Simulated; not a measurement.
# SiH₄Cl₃OF: nudged elastic band

System: SiH₄Cl₃OF.
Method: RKS PBE0-D4/def2-SVP.

Some settings of this run were made unusual or wrong on purpose. Figures and captions count atoms from 1; the log counts them from 0 in places.

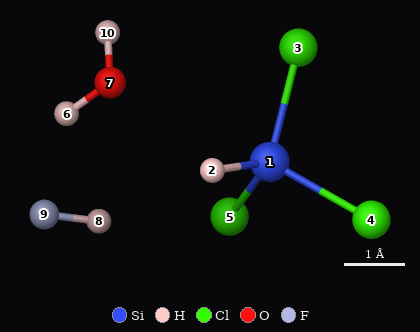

Fig. 1: The starting structure (ball-and-stick view, seen at a tilt; atoms are numbered from 1 in the order of the input). Bond lengths as drawn: Cl–Si 2.03 to 2.06 Å, F–H 0.93 Å, H–O 0.96 Å and H–Si 1.46 Å.

Input file
```yaml
crystal:
  periodic: [false, false, false]
  atoms:
    - {symbol: Si, position_ang: [-0.301396, -1.557899, 0.060651]}
    - {symbol: H, position_ang: [0.900356, -1.189051, 0.805643]}
    - {symbol: Cl, position_ang: [-0.001262, -1.743273, -1.935281]}
    - {symbol: Cl, position_ang: [-0.980910, -3.347410, 0.755890]}
    - {symbol: Cl, position_ang: [-1.825644, -0.210520, 0.403074]}
    - {symbol: H, position_ang: [1.007729, 1.736794, -0.103122]}
    - {symbol: O, position_ang: [1.220806, 0.944082, -0.609410]}
    - {symbol: H, position_ang: [-0.873406, 1.688611, 1.007198]}
    - {symbol: F, position_ang: [-0.374452, 2.464336, 1.145390]}
    - {symbol: H, position_ang: [1.228180, 1.214430, -1.530034]}
basis:
  gaussian: {orbitals: def2-SVP}
hamiltonian: {xc: pbe0, dispersion: d4}
neb:
  images: 5
  climbing: true
  max_iterations: 30
  initial_path: idpp
  f_tol: 2.0
  final_atoms:
    - {symbol: Si, position_ang: [-0.273159, -1.019539, -0.951157]}
    - {symbol: H, position_ang: [-0.457949, 0.151675, 2.673215]}
    - {symbol: Cl, position_ang: [-0.021307, -1.751965, -2.820919]}
    - {symbol: Cl, position_ang: [0.037559, -2.517352, 0.372783]}
    - {symbol: Cl, position_ang: [-2.105759, -0.228329, -0.729135]}
    - {symbol: H, position_ang: [0.415514, 1.755729, 0.037352]}
    - {symbol: O, position_ang: [0.778136, 0.204058, -0.683860]}
    - {symbol: H, position_ang: [-0.355681, 0.824830, 2.365555]}
    - {symbol: F, position_ang: [0.263759, 2.566862, 0.474400]}
    - {symbol: H, position_ang: [1.718888, 0.014133, -0.738233]}
```

Run on 8 threads of Arm Neoverse V1, 23 GiB of memory available, shared host.

Launch command:
```bash
dft run in.yaml --threads 8 --pin off --events-out ev --progress --plain --max-ram 19148MiB
```

Output
```
Functional definition: PBE0
  name "PBE0"
  cite "Adamo & Barone, J. Chem. Phys. 110, 6158 (1999) doi:10.1063/1.478522"
  cite "Perdew, Burke & Ernzerhof, Phys. Rev. Lett. 77, 3865 (1996) doi:10.1103/PhysRevLett.77.3865"
  parent pbe
  parameter a = 0.25
  parameter kappa = 0.804
  parameter beta = 0.06672455060314922
  exchange = (1 - a)*pbe_x(kappa = kappa, mu = beta*pi^2/3) + a*exact_x
  correlation = pbe_c(beta = beta)
1195 factors; integrals over basis functions are off by at most 4.2e-4 eV
mean field evaluation 1: about -50235.9051 eV, gradient 5.2e1 eV
mean field evaluation 2: about -50232.5175 eV, gradient 6.8e1 eV
mean field evaluation 4: about -50240.4276 eV, gradient 1.9e0 eV
mean field evaluation 8: about -50240.4477 eV, gradient 4.2e-2 eV
mean field evaluation 16: about -50240.4477 eV, gradient 1.4e-5 eV
mean field -50240.44769488 eV, -1846.3023985882 hartree, gradient 1.4e-5 eV, S^2 0.000000; 0 other end points of the search recorded, 0 dependent functions left out
the calculation of the forces begins
reference -50240.44771840 eV, -1846.3023994528 hartree; 43, 43 occupied and 77, 77 virtual orbitals, 1195 factors
1201 factors; integrals over basis functions are off by at most 1.1e-3 eV
mean field evaluation 32: about -50240.9952 eV, gradient 4.8e-5 eV
mean field -50240.99524679 eV, -1846.3225207498 hartree, gradient 4.8e-5 eV, S^2 0.000000; 0 other end points of the search recorded, 0 dependent functions left out
[... from here on the field's lines of each further geometry are left out, up to the last ...]
NEB iter   1: max|band force component| = 5.043e0 eV/Å  barrier→ = 8.2154 eV  barrier← = 8.7778 eV  Δτ_max = 0.2000 Å  (195 SCF iters)
NEB iter   2: max|band force component| = 5.018e0 eV/Å  barrier→ = 5.7505 eV  barrier← = 6.3129 eV  Δτ_max = 0.2000 Å  (158 SCF iters)
NEB iter   3: max|band force component| = 1.027e1 eV/Å  barrier→ = 3.6653 eV  barrier← = 4.2278 eV  Δτ_max = 0.1014 Å  (163 SCF iters)
NEB iter   4: max|band force component| = 2.197e0 eV/Å  barrier→ = 2.7100 eV  barrier← = 3.2725 eV  Δτ_max = 0.2000 Å  (141 SCF iters)
NEB iter   5: max|band force component| = 1.061e1 eV/Å  barrier→ = 2.5481 eV  barrier← = 3.1105 eV  Δτ_max = 0.1012 Å  (148 SCF iters)
the calculation of the forces begins
reference -50240.96771709 eV, -1846.3215090520 hartree; 43, 43 occupied and 77, 77 virtual orbitals, 1201 factors
1195 factors; integrals over basis functions are off by at most 1.4e-3 eV
mean field evaluation 384: about -50239.0214 eV, gradient 1.1e-3 eV
mean field -50239.02136500 eV, -1846.2499819321 hartree, gradient 1.2e-5 eV, S^2 0.000000; 1 other end points of the search recorded, 0 dependent functions left out
the calculation of the forces begins
reference -50239.02138803 eV, -1846.2499827783 hartree; 43, 43 occupied and 77, 77 virtual orbitals, 1195 factors
NEB iter   6: max|band force component| = 1.493e0 eV/Å  barrier→ = 1.3932 eV  barrier← = 1.9556 eV  CI = image 3  Δτ_max = 0.0000 Å  (277 SCF iters)
```

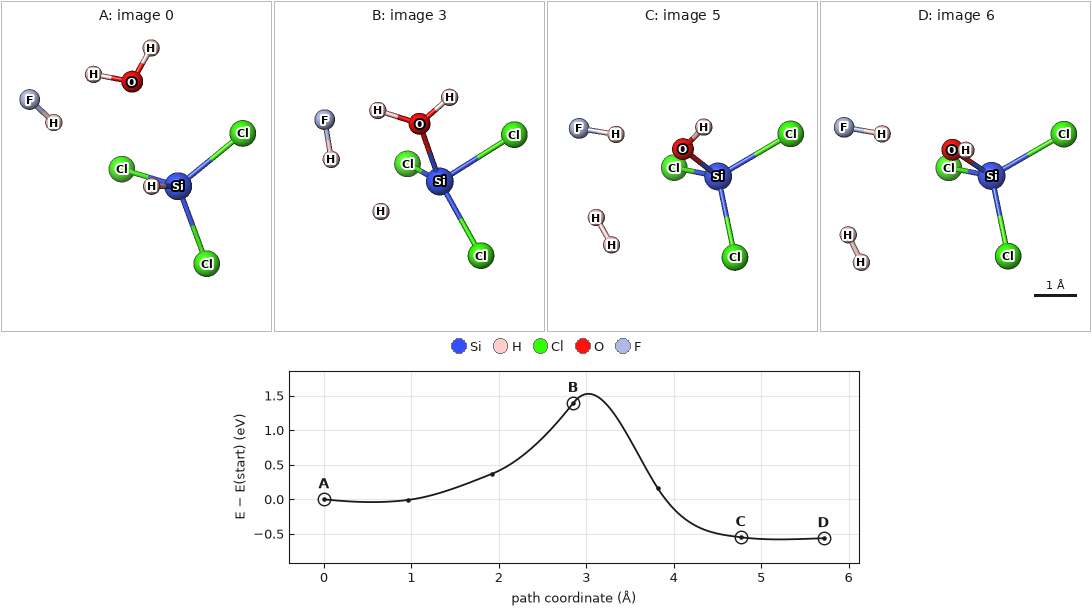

Fig. 2: Images of the last band (counted from 0; ball-and-stick, seen at a tilt) above the energy along the path; the line is a cubic interpolation that uses the forces. The highest image is number 3, 1.393 eV above the start and 1.956 eV above the end (the climbing image); the end lies 0.562 eV below the start. The path is 5.71 Å long. The band converged in 6 iterations. The end points carry forces over 0.1 eV/Å, so they aren't fully relaxed minima and the barriers are approximate.

```
Total energy: -50239.30744024 eV, -1846.2604950033 hartree
Atom 0 at    -0.411631    -0.867759    -0.126838 Å, force     0.092431     0.180265     1.694783 eV/Å
Atom 1 at     0.341516    -0.544338     1.524586 Å, force    -1.176129     0.131447    -1.691528 eV/Å
Atom 2 at    -0.422981    -1.201710    -2.246465 Å, force     0.192340    -0.219677    -0.373967 eV/Å
Atom 3 at    -0.520633    -2.874600     0.314538 Å, force     0.006580    -0.285157     0.282971 eV/Å
Atom 4 at    -2.222203     0.137620    -0.048823 Å, force     0.074761    -0.018678     0.414843 eV/Å
Atom 5 at     0.821703     1.312598    -0.001382 Å, force    -0.126735    -1.235146    -0.778786 eV/Å
Atom 6 at     0.791991     0.402640    -0.547837 Å, force     1.090351     0.993355    -0.178579 eV/Å
Atom 7 at     0.220767     1.215726     1.567956 Å, force     0.121658     0.501710    -0.349791 eV/Å
Atom 8 at     0.415599     2.031339     1.065251 Å, force    -0.191432    -0.404492     1.129822 eV/Å
Atom 9 at     0.985873     0.388583    -1.500987 Å, force    -0.083826     0.356374    -0.149768 eV/Å
Dipole moment:     0.593050     0.685993     0.056368 e Å
```

The last band as extended XYZ (Å, eV, eV/Å)
```
10
Properties=species:S:1:pos:R:3:forces:R:3 image=0 energy=-50240.70063
Si   -0.3014   -1.5579    0.0607    0.2904   0.1591   0.1173
H     0.9004   -1.1891    0.8056    0.1146   0.0249   0.0805
Cl   -0.0013   -1.7433   -1.9353    0.0238  -0.0211  -0.3437
Cl   -0.9809   -3.3474    0.7559   -0.1244  -0.2670   0.0929
Cl   -1.8256   -0.2105    0.4031   -0.2476   0.1835   0.0301
H     1.0077    1.7368   -0.1031   -0.1383   0.1382   0.0615
O     1.2208    0.9441   -0.6094    0.0395  -0.3164   0.1484
H    -0.8734    1.6886    1.0072    0.0451   0.0441  -0.0183
F    -0.3745    2.4643    1.1454    0.0503  -0.0548  -0.0635
H     1.2282    1.2144   -1.5300   -0.0535   0.1095  -0.1052
10
Properties=species:S:1:pos:R:3:forces:R:3 image=1 energy=-50240.70879
Si   -0.2351   -1.2732   -0.0184    0.0318  -0.0048  -0.0326
H     0.7976   -1.0247    0.9939    0.1548  -0.0859  -0.0939
Cl    0.0400   -1.5927   -2.0418    0.0782   0.0181   0.0877
Cl   -0.9689   -3.1200    0.5643   -0.1235  -0.0105   0.0609
Cl   -1.8431    0.0339    0.2701   -0.0257   0.0377   0.0121
H     0.8715    1.4681   -0.1004   -0.0245   0.0457   0.0940
O     1.0353    0.6767   -0.6397    0.0018  -0.0905  -0.1293
H    -0.6639    1.6582    1.2599   -0.2732  -0.1779  -0.0655
F     0.0548    2.2471    1.2749    0.2005   0.2082   0.0536
H     0.9119    0.9267   -1.5626   -0.0202   0.0599   0.0130
10
Properties=species:S:1:pos:R:3:forces:R:3 image=2 energy=-50240.33374
Si   -0.2971   -1.0464   -0.0727    0.0880  -0.1005   0.1935
H     0.4643   -0.7604    1.1895    0.0206  -0.1521  -0.2575
Cl   -0.1435   -1.4114   -2.1572    0.0598  -0.0990   0.1068
Cl   -0.7495   -3.0205    0.4298   -0.1439  -0.0853   0.0711
Cl   -2.0364    0.0752    0.1603    0.0346   0.1037   0.0101
H     0.8446    1.3418   -0.1144   -0.0165  -0.1484  -0.0060
O     0.9033    0.5004   -0.6216    0.1806   0.2698  -0.2278
H    -0.1905    1.4746    1.5584   -0.0024   0.3716  -0.1123
F     0.3083    2.1851    1.2033   -0.1731  -0.2888   0.2690
H     0.8965    0.6615   -1.5755   -0.0477   0.1288  -0.0467
10
Properties=species:S:1:pos:R:3:forces:R:3 image=3 energy=-50239.30742
Si   -0.4116   -0.8678   -0.1268    0.0924   0.1803   1.6948
H     0.3415   -0.5443    1.5246   -1.1761   0.1314  -1.6915
Cl   -0.4230   -1.2017   -2.2465    0.1923  -0.2197  -0.3740
Cl   -0.5206   -2.8746    0.3145    0.0066  -0.2852   0.2830
Cl   -2.2222    0.1376   -0.0488    0.0748  -0.0187   0.4148
H     0.8217    1.3126   -0.0014   -0.1267  -1.2351  -0.7788
O     0.7920    0.4026   -0.5478    1.0904   0.9934  -0.1786
H     0.2208    1.2157    1.5680    0.1217   0.5017  -0.3498
F     0.4156    2.0313    1.0653   -0.1914  -0.4045   1.1298
H     0.9859    0.3886   -1.5010   -0.0838   0.3564  -0.1498
10
Properties=species:S:1:pos:R:3:forces:R:3 image=4 energy=-50240.53421
Si   -0.5084   -0.8020   -0.4710   -0.1677   0.1277  -0.7565
H     0.2728   -0.2258    1.7065   -0.1743   0.9626   0.3755
Cl   -0.5282   -1.2612   -2.4870   -0.2618  -0.1432  -0.2124
Cl   -0.5109   -2.6399    0.4166    0.3503   0.4369   0.2147
Cl   -2.2020    0.2119   -0.0070    0.0330  -0.0474   0.0301
H     0.7844    1.4589    0.2404   -0.2811   0.7715   0.8954
O     0.8152    0.2429   -0.5505    0.1395  -0.6368  -0.1425
H     0.2386    0.5967    1.6753    0.0091  -1.6695   0.2773
F     0.5320    2.0867    0.9461    0.3152   0.3058  -0.6454
H     1.1065    0.3320   -1.4695    0.0378  -0.1076  -0.0363
10
Properties=species:S:1:pos:R:3:forces:R:3 image=5 energy=-50241.24867
Si   -0.5852   -0.7802   -0.7955   -0.1195  -0.0987  -0.1281
H     0.2721   -0.3072    2.2269   -0.0173  -0.0034   0.0856
Cl   -0.7242   -1.2158   -2.7850   -0.0420  -0.0359  -0.0612
Cl   -0.4195   -2.5154    0.2479    0.0216   0.0089   0.0106
Cl   -2.2043    0.2594   -0.1751    0.0121   0.0037   0.0079
H     0.7030    1.5399    0.3241   -0.0099   0.0940   0.0317
O     0.7617    0.1622   -0.6174    0.0935   0.0322  -0.0037
H     0.2714    0.4315    2.0442    0.0168  -0.0204   0.0817
F     0.5316    2.2771    0.8758    0.0183   0.0367  -0.0031
H     1.3934    0.1488   -1.3459    0.0263  -0.0173  -0.0215
10
Properties=species:S:1:pos:R:3:forces:R:3 image=6 energy=-50241.26306
Si   -0.6248   -0.7292   -1.0472   -0.2817  -0.1935  -0.0417
H     0.0389   -0.3701    2.6908   -0.1209  -0.4663   0.1373
Cl   -0.8413   -1.0625   -3.0316   -0.0382  -0.0438  -0.3137
Cl   -0.3955   -2.5114   -0.1177    0.0360  -0.2772   0.1610
Cl   -2.2018    0.2721   -0.3096   -0.2800   0.1623   0.1193
H     0.7527    1.6166    0.2768   -0.0042   0.0681   0.0384
O     0.6762    0.2245   -0.7792    0.3815   0.4000   0.1457
H     0.2180    0.3295    2.4993    0.1394   0.5150  -0.2029
F     0.8393    2.3252    0.8788   -0.0257  -0.1406  -0.0058
H     1.5383   -0.0945   -1.0604    0.1939  -0.0240  -0.0375
```

What the run reported

```csv
quantity,value
outcome,converged
"highest image above the start",1.393 eV
"highest image above the end",1.956 eV
dipole moment (one image of the band),4.36 D
wall time,44 s (CPU time 5.1 min)
peak memory,0.58 GiB
```

Diagnosis

This input holds a deliberate fault: tolerance too loose. The program still converged; that alone doesn't make its numbers results for the intended system.
